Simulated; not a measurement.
# EuSi2Pd2: parallel and opposed starts, part 2 of 2

Aim: find out whether EuSi2Pd2 carries moments, and which collinear order costs least.

Plane-wave spin-polarised DFT; first run at PBEsol with U = 6 eV on Eu f; each input names its own settings.

So far, largest site moment (μB): step 2 (start 1: ferro +) 6.89; step 3 (order 2, typed as antiferro q=(0,0,1/2) +−) 6.89.

In doubt: couplings from runs with rigid moments are approximate, which bears on exchange couplings and what follows from them.

**4. Run 3 (antiferro q=(0,1/2,0) +−)**

Level of this step: PBEsol with U = 6 eV on Eu f; plane-wave spin-polarised DFT, collinear, default PAW files, self-consistent single point.

The density is converged from the given moments; the state reached depends on that start.

This order needs a doubled cell of 10 atoms.

This run holds the same structure in another cell (b 5.809 → 11.617 Å, c 11.617 → 5.809 Å).

The input, input.yaml:

```yaml
crystal:
  lattice:
    - [-2.1183862774, 2.1183862774, 4.9763781009]
    - [4.2367725548, -4.2367725548, 9.9527562018]
    - [2.1183862774, 2.1183862774, -4.9763781009]
  atoms:
    - { symbol: Eu, position: [0.0, 0.0, 0.0], spin: 7.0 }
    - { symbol: Eu, position: [0.0, 0.5, 0.0], spin: -7.0 }
    - { symbol: Si, position: [0.62154716, 0.31077358, 0.0] }
    - { symbol: Si, position: [0.62154716, 0.81077358, 0.0] }
    - { symbol: Si, position: [0.37845284, 0.18922642, 0.0] }
    - { symbol: Si, position: [0.37845284, 0.68922642, 0.0] }
    - { symbol: Pd, position: [0.25, 0.375, 0.5] }
    - { symbol: Pd, position: [0.25, 0.875, 0.5] }
    - { symbol: Pd, position: [0.75, 0.125, 0.5] }
    - { symbol: Pd, position: [0.75, 0.625, 0.5] }
magnetization:
  spin_polarized: true
kpoints:
  mp_grid: { grid: [12, 6, 12] }
hamiltonian:
  xc: pbesol
  hubbard:
    sites: [{ species: Eu, l: f, u_eff: 6.0 }]
    projectors: ortho-atomic
scf:
  occupations: { method: fermi_dirac, width: 0.05 }
  lower_state_search: "off"
checkpoint:
  write: ground.run
  compress: false
  write_wavefunctions: false
  write_every: 100000
```

Command:

```bash
$ dft run input.yaml --threads 4 --pin off --max-ram 15360MiB --backend cpu --events-out ev --progress --plain --runs-dir out
```

Numbers of over 12 decimals in the logs are rounded to 6 here.

The log of the run:

```text
[...]
Crystal: 10 atoms, lattice volume = 178.654 Å³
Basis set: ecut = 420 eV, 3483 PW (Γ)
Bands: 82, of which v1, the nominal top of the filled ones, is band 61 counted from 1 (60 counted from 0)
Symmetry: 4 space group operations
[...]
k-points: 242 of 864
[...]
Starting moments: Σ|m| = 14 μB on 2 of 10 sites
[...]
Free energy (F): -47449.178490 eV
[...]
Internal energy: -47449.120925 eV  (E = F + TS)
E sigma→0 (E₀):  -47449.149708 eV
Entropy (-TS):   -0.057564 eV (-5.756 meV/atom)
Fermi energy:    14.046655 eV
[...]
Occupation matrices written to <dir>
[key lines of the parts left out:]
SCF converged after 16 iterations
Magnetization: 0.0000 μB (61.0000 up, 61.0000 down)
```

Wall time 2 min (4 threads of Arm Neoverse V1, shared host); peak memory 4.7 GiB; 8 min of CPU time.

Site moment by atom:

| atom | site moment (μB) |
| --- | --- |
| Eu1 | 6.88 |
| Eu2 | -6.88 |
| Si3 | 0.00 |
| Si4 | 0.00 |
| Si5 | 0.00 |
| Si6 | 0.00 |
| Pd7 | 0.00 |
| Pd8 | 0.00 |
| Pd9 | 0.00 |
| Pd10 | 0.00 |

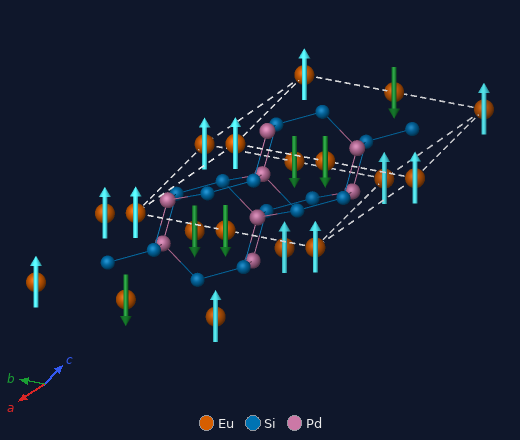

Site moment as arrows, the longest 6.88 μB. Up and down stand for the sign. Arrows give size and sign along the axis of quantisation, drawn up and down the page. The two directions have two colours. 2×1×1 cells are drawn. Some periodic images of atoms are drawn too.

The run ends antiferromagnetic, with moments up to 6.88 μB, 0.309 meV an atom above the first run in free energy.

**5. Run 4 (antiferro q=(1/2,1/2,1/2) +−)**

A self-consistent run from these starting moments shows which magnetic state they lead to.

The cell is doubled to 10 atoms to hold this order.

This run holds the same structure in another cell (a 5.809 → 11.617 Å, b 11.617 → 9.953 Å, c 5.809 → 4.237 Å, α 137.2 → 90.0°, β 137.2 → 68.6°, γ 62.1 → 31.0°).

input.yaml, the sections that differ from step 4:

```yaml
crystal:
  lattice:
    - [-4.2367725548, 4.2367725548, 9.9527562018]
    - [0.0, 0.0, 9.9527562018]
    - [0.0, 4.2367725548, 0.0]
  atoms:
    - { symbol: Eu, position: [0.0, 0.0, 0.0], spin: 7.0 }
    - { symbol: Eu, position: [0.5, 0.0, 0.0], spin: -7.0 }
    - { symbol: Si, position: [0.0, 0.62154716, 0.0] }
    - { symbol: Si, position: [0.5, 0.62154716, 0.0] }
    - { symbol: Si, position: [0.0, 0.37845284, 0.0] }
    - { symbol: Si, position: [0.5, 0.37845284, 0.0] }
    - { symbol: Pd, position: [0.5, 0.75, 0.5] }
    - { symbol: Pd, position: [0.0, 0.75, 0.5] }
    - { symbol: Pd, position: [0.0, 0.25, 0.5] }
    - { symbol: Pd, position: [0.5, 0.25, 0.5] }
kpoints:
  mp_grid: { grid: [6, 12, 12] }
# magnetization, hamiltonian, scf, checkpoint: as in step 4
```

The log of the run:

```text
[...]
Free energy (F): -47449.190820 eV
[...]
Internal energy: -47449.138871 eV  (E = F + TS)
E sigma→0 (E₀):  -47449.164845 eV
Entropy (-TS):   -0.051949 eV (-5.195 meV/atom)
Fermi energy:    14.047056 eV
[...]
Occupation matrices written to <dir>
[key lines of the parts left out:]
SCF converged after 17 iterations
Magnetization: 0.0000 μB (61.0000 up, 61.0000 down)
```

Wall time 55 s (4 threads); peak memory 2.3 GiB; 3.6 min of CPU time.

The run ends antiferromagnetic, with moments up to 6.89 μB, 0.924 meV an atom below the first run in free energy.

**6. The states side by side**

Lowest of the starts tried; no proof of the ground state. Ranking, by row:

| typed order | final state | order kept | energy over the lowest (meV an atom) | energy (meV a magnetic atom) | largest moment (μB) | net moment (μB a cell) | atoms |
| --- | --- | --- | --- | --- | --- | --- | --- |
| antiferro q=(1/2,1/2,1/2) +- | antiferromagnetic | yes | 0 | 0 | 6.885 | 0 | 10 |
| antiferro q=(0,0,1/2) +- | antiferromagnetic | yes | 0.071 | 0.356 | 6.886 | 0 | 10 |
| ferro + | ferromagnetic | yes | 0.924 | 4.619 | 6.888 | 7.205 | 5 |
| antiferro q=(0,1/2,0) +- | antiferromagnetic | yes | 1.233 | 6.165 | 6.876 | 0 | 10 |

**7. Do the couplings give these energies?**

Couplings from a run on the lowest state (rigid moments), the nearest shells, then any above a tenth of the largest J:

| pair | distance (Å) | mean J (meV) | range within the shell (meV) |
| --- | --- | --- | --- |
| Eu–Eu | 4.24 | -0.162 | 0 |
| Eu–Eu | 5.81 | -0.0575 | 0 |
| Eu–Eu | 5.99 | 0.178 | 0 |
| Eu–Eu | 8.35 | -0.0652 | 0 |
| Eu–Eu | 8.47 | 0.111 | 0 |
| Eu–Eu | 9.47 | -0.0138 | 0 |
| Eu–Eu | 9.95 | -0.0447 | 0 |
| Eu–Eu | 10.27 | -0.0121 | 0 |
| Eu–Eu | 11.62 | 0.0263 | 0 |

With E = −Σ J e·e over ordered pairs, summed pair by pair out to 11.89 Å, the orders cost (meV a magnetic atom):

| typed order | self-consistent | from the couplings |
| --- | --- | --- |
| antiferro q=(1/2,1/2,1/2) +- | 0.0 | 0.0 |
| antiferro q=(0,0,1/2) +- | 0.4 | 0.2 |
| ferro + | 4.6 | 3.2 |
| antiferro q=(0,1/2,0) +- | 6.2 | 2.1 |

**8. Summary of results**

- lowest state found: antiferromagnetic (typed antiferro q=(1/2,1/2,1/2) +−)
- largest site moment in that state: 6.89 μB
- net moment a cell in that state: 0 μB
- next state: antiferromagnetic, 0.356 meV a magnetic atom higher

In words: Of the runs that finished, the antiferromagnetic state from the start «antiferro q=(1/2,1/2,1/2) +−» lies lowest, with moments up to 6.89 μB, 0.36 meV a magnetic atom below the next, another antiferromagnetic state. The two lowest states lie so close that the mesh, the functional or spin–orbit coupling could swap them. The moments on Eu change by no more than 1 % between the orders, so they keep their size. The couplings rank the orders otherwise than the self-consistent runs; why was not tested. These are free energies at a smearing of 0.05 eV; extrapolated to zero width the step to the next state is 0.252 meV a magnetic atom.

Caveats: Only free energies at a smearing of 0.05 eV are compared; with states at the Fermi level the differences shift at zero width. Only 4 distinct collinear end states were compared; further patterns, canted and longer-period orders are not in the ranking. The cell is a computed entry of a database, at its computed volume; whether it is the phase that this substance takes at low temperature was not checked, so the results belong to this structure alone. The program's own search for lower states was off in the run that this rests on. The 4f shell is half filled, so it carries no orbital moment to first order.

[Logs and program files are shortened in this print: banners, set-up blocks, solver, clock and traceback lines can be left out without a mark of their own.]

[Logs are printed without paths, hosts, clocks, repeated set-up lines and the standing remarks that a program may print on its own settings, such as how far it seeks lower states.]

[Hosts, paths, dates, database ids (printed as entryN), source tags and the programs' standing remarks are cut or masked in the printed files.]

[Where a cell is said to come from a database of computed structures, the database is the Materials Project.]
